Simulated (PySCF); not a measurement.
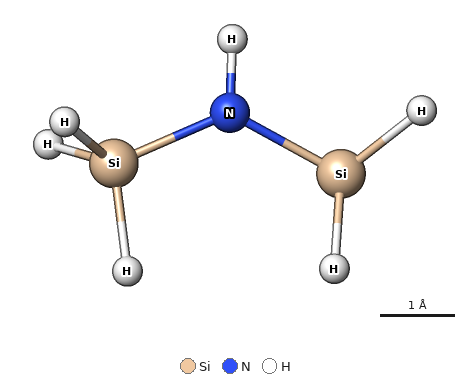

The structure (ball-and-stick view, seen at a tilt).

## Run report: Si2NH6, property calculation

Si2NH6, multiplicity 2, computed with B3LYP/aug-pc-1, UKS (PySCF 2.14.0).

The geometry comes from this level: PBE0-D4/def2-TZVP.

The input (job.py):
```python
from pyscf import gto, dft

mol = gto.Mole()
mol.atom = 'start.xyz'
mol.max_memory = 1860
mol.basis = 'aug-pc-1'
mol.verbose = 4
mol.spin = 1
mol.build()

mf = dft.UKS(mol)
mf.xc = 'b3lyp'
mf.conv_tol = 1e-10
mf.grids.level = 4
mf.kernel()
if not mf.converged:
    mf = mf.newton().run(mf.mo_coeff, mf.mo_occ)

e_final = mf.e_tot
print('E = %.10f Eh' % e_final)
dip = mf.dip_moment()
pop, q = mf.mulliken_pop()
quad = mf.quad_moment()
```

File start.xyz:
```
9
H6NSi2
Si    -1.200900     0.925300    -0.948400
N      0.196900     0.625800     0.025200
Si     0.611700    -0.820500     0.880200
H     -1.616500    -0.372000    -1.554500
H     -0.842900     1.913400    -2.010900
H      0.764100     1.439300     0.222200
H      1.982600    -1.276500     0.525400
H     -0.378200    -1.853400     0.488500
H      0.571600    -0.627700     2.355400
```

Machine: 1 thread of Arm Neoverse V1, 24 GiB of memory available, shared host.

Launched with:
```bash
OMP_NUM_THREADS=1 python job.py
```

What the program printed:
```
PySCF version 2.14.0

[INPUT] num. atoms = 9
[INPUT] num. electrons = 41
[INPUT] charge = 0
[INPUT] spin (= nelec alpha-beta = 2S) = 1
[INPUT] symmetry False subgroup None
[INPUT] Mole.unit = angstrom
[INPUT] Symbol           X                Y                Z      unit          X                Y                Z       unit  Magmom
[INPUT]  1 Si    -1.200900000000   0.925300000000  -0.948400000000 AA   -2.269372102990   1.748563583060  -1.792216256538 Bohr   0.0
[INPUT]  2 N      0.196900000000   0.625800000000   0.025200000000 AA    0.372087073927   1.182590608753   0.047621098339 Bohr   0.0
[INPUT]  3 Si     0.611700000000  -0.820500000000   0.880200000000 AA    1.155945470396  -1.550520285206   1.663336934842 Bohr   0.0
[INPUT]  4 H     -1.616500000000  -0.372000000000  -1.554500000000 AA   -3.054742280359  -0.702978118338  -2.937579260636 Bohr   0.0
[INPUT]  5 H     -0.842900000000   1.913400000000  -2.010900000000 AA   -1.592850150396   3.615801966743  -3.800050263888 Bohr   0.0
[INPUT]  6 H      0.764100000000   1.439300000000   0.222200000000 AA    1.443939731780   2.719882811086   0.419897144878 Bohr   0.0
[INPUT]  7 H      1.982600000000  -1.276500000000   0.525400000000 AA    3.746571014563  -2.412235398007   0.992862105846 Bohr   0.0
[INPUT]  8 H     -0.378200000000  -1.853400000000   0.488500000000 AA   -0.714694420311  -3.502418399269   0.923131211850 Bohr   0.0
[INPUT]  9 H      0.571600000000  -0.627700000000   2.355400000000 AA    1.080167452801  -1.186181088389   4.451060913801 Bohr   0.0

nuclear repulsion = 147.533691534114
number of shells = 21
number of NR pGTOs = 197
number of NR cGTOs = 131
basis = aug-pc-1
ecp = {}

******** <class 'pyscf.dft.uks.UKS'> ********
method = UKS
initial guess = minao
damping factor = 0
level_shift factor = 0
DIIS = <class 'pyscf.scf.diis.CDIIS'>
diis_start_cycle = 1
diis_space = 8
diis_damp = 0
SCF conv_tol = 1e-10
SCF conv_tol_grad = None
SCF max_cycles = 50
direct_scf = True
direct_scf_tol = 1e-13
number electrons alpha = 21  beta = 20
XC library pyscf.dft.libxc version 7.0.0
    S. Lehtola, C. Steigemann, M. J.T. Oliveira, and M. A.L. Marques.,  SoftwareX 7, 1–5 (2018)
XC functionals = b3lyp
    P. J. Stephens, F. J. Devlin, C. F. Chabalowski, and M. J. Frisch.,  J. Phys. Chem. 98, 11623 (1994)
radial grids:
    Treutler-Ahlrichs [JCP 102, 346 (1995); DOI:10.1063/1.469408] (M4) radial grids

becke partition: Becke, JCP 88, 2547 (1988); DOI:10.1063/1.454033
pruning grids: <function nwchem_prune>
grids dens level: 4
symmetrized grids: False
atomic radii adjust function: <function treutler_atomic_radii_adjust>
small_rho_cutoff = 0
Set gradient conv threshold to 1e-05
tot grids = 179960
init E= -637.316657902195
  alpha nocc = 21  HOMO = -0.159899455189602  LUMO = -0.0491741320481895
  beta  nocc = 20  HOMO = -0.327464580796093  LUMO = -0.159899455189602

WARN: HOMO -0.159899455189602 >= LUMO -0.159899455189602

cycle= 1 E= -637.333957746914  delta_E= -0.0173  |g|= 0.297  |ddm|= 2.21
  alpha nocc = 21  HOMO = -0.161150193154573  LUMO = -0.0155104504465062
  beta  nocc = 20  HOMO = -0.223631535534894  LUMO = -0.0796466084613816
  HOMO = -0.161150193155  LUMO = -0.0796466084614  gap/eV = 2.21783
cycle= 2 E= -637.255584799546  delta_E= 0.0784  |g|= 0.501  |ddm|= 0.773
  alpha nocc = 21  HOMO = -0.191844824901449  LUMO = -0.0269179030300792
  beta  nocc = 20  HOMO = -0.297173551088404  LUMO = -0.0935160965777491
  HOMO = -0.191844824901  LUMO = -0.0935160965777  gap/eV = 2.67566
cycle= 3 E= -637.371725251865  delta_E= -0.116  |g|= 0.0471  |ddm|= 0.524
  alpha nocc = 21  HOMO = -0.191258328088883  LUMO = -0.0225123583808715
  beta  nocc = 20  HOMO = -0.287606695897198  LUMO = -0.0891556259325816
  HOMO = -0.191258328089  LUMO = -0.0891556259326  gap/eV = 2.77836
cycle= 4 E= -637.373035220979  delta_E= -0.00131  |g|= 0.0081  |ddm|= 0.0861
  alpha nocc = 21  HOMO = -0.192728858593777  LUMO = -0.0232855935974841
  beta  nocc = 20  HOMO = -0.289143406081065  LUMO = -0.0884970123923261
  HOMO = -0.192728858594  LUMO = -0.0884970123923  gap/eV = 2.83629
cycle= 5 E= -637.373090413095  delta_E= -5.52e-05  |g|= 0.00184  |ddm|= 0.0251
  alpha nocc = 21  HOMO = -0.192965249439395  LUMO = -0.0231823047508803
  beta  nocc = 20  HOMO = -0.28903869424203  LUMO = -0.0882707253892212
  HOMO = -0.192965249439  LUMO = -0.0882707253892  gap/eV = 2.84888
cycle= 6 E= -637.373093573903  delta_E= -3.16e-06  |g|= 0.00051  |ddm|= 0.00517
  alpha nocc = 21  HOMO = -0.192854105204846  LUMO = -0.0231218759584673
  beta  nocc = 20  HOMO = -0.28891548761767  LUMO = -0.0880265737314279
  HOMO = -0.192854105205  LUMO = -0.0880265737314  gap/eV = 2.85250
cycle= 7 E= -637.373093877891  delta_E= -3.04e-07  |g|= 0.000195  |ddm|= 0.00172
  alpha nocc = 21  HOMO = -0.192919949220849  LUMO = -0.0231236274182098
  beta  nocc = 20  HOMO = -0.288935130232625  LUMO = -0.0880587327382165
  HOMO = -0.192919949221  LUMO = -0.0880587327382  gap/eV = 2.85342
cycle= 8 E= -637.373093914315  delta_E= -3.64e-08  |g|= 4.77e-05  |ddm|= 0.000645
  alpha nocc = 21  HOMO = -0.192917654552717  LUMO = -0.0231231745322864
  beta  nocc = 20  HOMO = -0.288938343694568  LUMO = -0.088053537391386
  HOMO = -0.192917654553  LUMO = -0.0880535373914  gap/eV = 2.85350
cycle= 9 E= -637.373093917057  delta_E= -2.74e-09  |g|= 1.45e-05  |ddm|= 0.000158
  alpha nocc = 21  HOMO = -0.192917312152211  LUMO = -0.0231221188551665
  beta  nocc = 20  HOMO = -0.288938768315836  LUMO = -0.0880536906841698
  HOMO = -0.192917312152  LUMO = -0.0880536906842  gap/eV = 2.85348
cycle= 10 E= -637.37309391732  delta_E= -2.63e-10  |g|= 4.46e-06  |ddm|= 5.4e-05
  alpha nocc = 21  HOMO = -0.192917357948788  LUMO = -0.0231221669905626
  beta  nocc = 20  HOMO = -0.288939430021653  LUMO = -0.0880538837577967
  HOMO = -0.192917357949  LUMO = -0.0880538837578  gap/eV = 2.85348
cycle= 11 E= -637.373093917342  delta_E= -2.21e-11  |g|= 1.36e-06  |ddm|= 1.42e-05
  alpha nocc = 21  HOMO = -0.192917453983007  LUMO = -0.0231221606014378
  beta  nocc = 20  HOMO = -0.288939563888424  LUMO = -0.0880539892254792
  HOMO = -0.192917453983  LUMO = -0.0880539892255  gap/eV = 2.85348
```

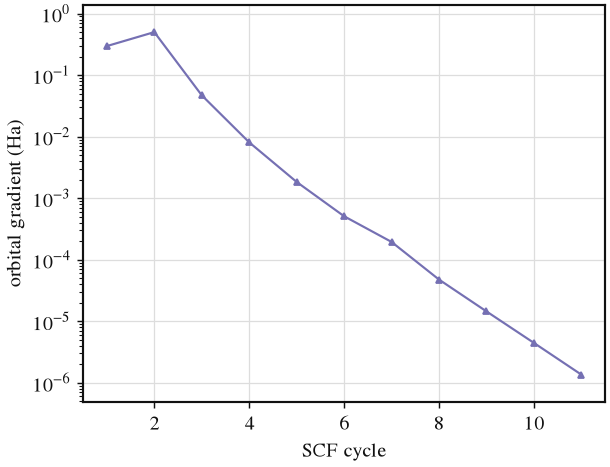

Convergence of the self-consistent field: orbital gradient against the SCF cycle. The residual falls almost steadily, with no more than small rises.

```
Extra cycle  E= -637.373093917343  delta_E= -1.25e-12  |g|= 7.31e-07  |ddm|= 4.93e-06
converged SCF energy = -637.373093917343  <S^2> = 0.75198764  2S+1 = 2.0019867
E = -637.3730939173 Eh
Dipole moment(X, Y, Z, Debye):  0.82256,  0.49305,  0.43461
 ** Mulliken pop       alpha | beta **
pop of  0 Si 1s        1.00015 | 1.00016
pop of  0 Si 2s        1.00773 | 1.00686
pop of  0 Si 3s        0.38159 | 0.33571
pop of  0 Si 4s        0.39272 | 0.20638
pop of  0 Si 5s        0.00118 | 0.00430
pop of  0 Si 2px       0.99621 | 0.99519
pop of  0 Si 2py       0.99609 | 0.99586
pop of  0 Si 2pz       0.99608 | 0.99542
pop of  0 Si 3px       0.30756 | 0.14715
pop of  0 Si 3py       0.28121 | 0.23954
pop of  0 Si 3pz       0.28653 | 0.18223
pop of  0 Si 4px       0.14920 | -0.00117
pop of  0 Si 4py       0.11878 | 0.05987
pop of  0 Si 4pz       0.13645 | 0.03448
pop of  0 Si 5px       0.01040 | 0.00013
pop of  0 Si 5py       0.00298 | -0.00408
pop of  0 Si 5pz      -0.00242 | 0.00003
pop of  0 Si 3dxy      0.01079 | 0.00932
pop of  0 Si 3dyz      0.01891 | 0.01948
pop of  0 Si 3dz^2     0.01189 | 0.00953
pop of  0 Si 3dxz      0.02045 | 0.01746
pop of  0 Si 3dx2-y2    0.01848 | 0.01795
pop of  0 Si 4dxy     -0.00121 | -0.00301
pop of  0 Si 4dyz      0.00531 | 0.00634
pop of  0 Si 4dz^2     0.00786 | 0.00220
pop of  0 Si 4dxz      0.00167 | -0.00172
pop of  0 Si 4dx2-y2    0.00099 | -0.00006
pop of  1 N 1s        0.99874 | 0.99871
pop of  1 N 2s        0.35215 | 0.34654
pop of  1 N 3s        0.43996 | 0.43914
pop of  1 N 4s        0.15540 | 0.15885
pop of  1 N 2px       0.44402 | 0.39112
pop of  1 N 2py       0.40851 | 0.39742
pop of  1 N 2pz       0.46519 | 0.43353
pop of  1 N 3px       0.27130 | 0.26475
pop of  1 N 3py       0.21909 | 0.21747
pop of  1 N 3pz       0.33701 | 0.32935
pop of  1 N 4px       0.01366 | 0.00592
pop of  1 N 4py      -0.00654 | -0.00166
pop of  1 N 4pz      -0.01114 | 0.00423
pop of  1 N 3dxy      0.00138 | 0.00128
pop of  1 N 3dyz      0.00079 | 0.00079
pop of  1 N 3dz^2     0.00088 | 0.00053
pop of  1 N 3dxz      0.00061 | 0.00070
pop of  1 N 3dx2-y2    0.00072 | 0.00064
pop of  1 N 4dxy     -0.00661 | -0.00670
pop of  1 N 4dyz      0.00204 | 0.00265
pop of  1 N 4dz^2     0.00084 | 0.00214
pop of  1 N 4dxz      0.00448 | 0.00583
pop of  1 N 4dx2-y2    0.00277 | 0.00183
pop of  2 Si 1s        1.00017 | 1.00017
pop of  2 Si 2s        1.00746 | 1.00746
pop of  2 Si 3s        0.34599 | 0.34698
pop of  2 Si 4s        0.23820 | 0.23910
pop of  2 Si 5s       -0.02927 | -0.03499
pop of  2 Si 2px       0.99607 | 0.99607
pop of  2 Si 2py       0.99583 | 0.99584
pop of  2 Si 2pz       0.99604 | 0.99604
pop of  2 Si 3px       0.26706 | 0.26785
pop of  2 Si 3py       0.23537 | 0.23756
pop of  2 Si 3pz       0.26007 | 0.25990
pop of  2 Si 4px       0.07852 | 0.08273
pop of  2 Si 4py       0.01943 | 0.02020
pop of  2 Si 4pz       0.06318 | 0.06611
pop of  2 Si 5px      -0.00000 | -0.00478
pop of  2 Si 5py      -0.00072 | -0.00224
pop of  2 Si 5pz      -0.00549 | -0.00419
pop of  2 Si 3dxy      0.02550 | 0.02358
pop of  2 Si 3dyz      0.01897 | 0.01824
pop of  2 Si 3dz^2     0.03246 | 0.03138
pop of  2 Si 3dxz      0.00528 | 0.00522
pop of  2 Si 3dx2-y2    0.01650 | 0.01658
pop of  2 Si 4dxy      0.00004 | 0.00282
pop of  2 Si 4dyz     -0.00461 | -0.00351
pop of  2 Si 4dz^2     0.01131 | 0.01503
pop of  2 Si 4dxz     -0.00540 | -0.00050
pop of  2 Si 4dx2-y2   -0.00575 | -0.00556
pop of  3 H 1s        0.40002 | 0.36874
pop of  3 H 2s        0.15632 | 0.15765
pop of  3 H 3s       -0.00050 | 0.00434
pop of  3 H 2px       0.00085 | 0.00028
pop of  3 H 2py       0.00223 | 0.00236
pop of  3 H 2pz       0.00084 | 0.00075
pop of  3 H 3px       0.00987 | 0.00721
pop of  3 H 3py      -0.01416 | -0.00631
pop of  3 H 3pz      -0.00675 | 0.00515
pop of  4 H 1s        0.40232 | 0.36471
pop of  4 H 2s        0.16179 | 0.15575
pop of  4 H 3s       -0.00154 | 0.01224
pop of  4 H 2px       0.00056 | 0.00039
pop of  4 H 2py       0.00162 | 0.00119
pop of  4 H 2pz       0.00169 | 0.00179
pop of  4 H 3px       0.00472 | 0.00516
pop of  4 H 3py      -0.00366 | -0.00390
pop of  4 H 3pz      -0.01623 | 0.00187
pop of  5 H 1s        0.37031 | 0.37429
pop of  5 H 2s        0.02496 | 0.02979
pop of  5 H 3s       -0.00063 | -0.00400
pop of  5 H 2px       0.00618 | 0.00565
pop of  5 H 2py       0.00776 | 0.00772
pop of  5 H 2pz       0.00462 | 0.00440
pop of  5 H 3px       0.00077 | 0.00559
pop of  5 H 3py       0.00263 | 0.00073
pop of  5 H 3pz       0.00536 | 0.00553
pop of  6 H 1s        0.39200 | 0.38786
pop of  6 H 2s        0.15265 | 0.14995
pop of  6 H 3s        0.01065 | 0.00984
pop of  6 H 2px       0.00251 | 0.00252
pop of  6 H 2py       0.00048 | 0.00047
pop of  6 H 2pz       0.00038 | 0.00036
pop of  6 H 3px      -0.01008 | -0.01016
pop of  6 H 3py       0.00603 | 0.00481
pop of  6 H 3pz       0.00343 | 0.00292
pop of  7 H 1s        0.39008 | 0.39008
pop of  7 H 2s        0.15370 | 0.15239
pop of  7 H 3s        0.00228 | 0.00150
pop of  7 H 2px       0.00143 | 0.00143
pop of  7 H 2py       0.00158 | 0.00157
pop of  7 H 2pz       0.00040 | 0.00040
pop of  7 H 3px      -0.00523 | -0.00586
pop of  7 H 3py       0.00577 | 0.00456
pop of  7 H 3pz      -0.00078 | -0.00090
pop of  8 H 1s        0.39047 | 0.38996
pop of  8 H 2s        0.15281 | 0.15183
pop of  8 H 3s        0.01087 | 0.01079
pop of  8 H 2px       0.00023 | 0.00023
pop of  8 H 2py       0.00022 | 0.00022
pop of  8 H 2pz       0.00291 | 0.00291
pop of  8 H 3px       0.00418 | 0.00454
pop of  8 H 3py       0.00577 | 0.00517
pop of  8 H 3pz      -0.01167 | -0.01213
In total            21.00000 | 20.00000
 ** Mulliken atomic charges   ( Nelec_alpha | Nelec_beta ) **
charge of  0Si =      0.56687  (     7.15758      6.27555 )
charge of  1N =     -1.09031  (     4.09524      3.99506 )
charge of  2Si =      0.86475  (     6.56217      6.57308 )
charge of  3H =     -0.08887  (     0.54871      0.54016 )
charge of  4H =     -0.09047  (     0.55128      0.53920 )
charge of  5H =      0.14834  (     0.42196      0.42970 )
charge of  6H =     -0.10662  (     0.55805      0.54857 )
charge of  7H =     -0.09439  (     0.54922      0.54517 )
charge of  8H =     -0.10930  (     0.55579      0.55351 )
Traceless quadrupole moment (Debye*A):
```

Summary:

| quantity | value |
| --- | --- |
| outcome | converged |
| total energy | −637.373094 hartree |
| basis functions | 131 |
| ⟨S²⟩ | 0.752 |
| dipole moment | 1.05 D |
| wall time | 46 s |
| peak memory | 0.78 GiB |

Notes:

Also noted for this run: the logged alpha LUMO, the gap or both are in doubt.
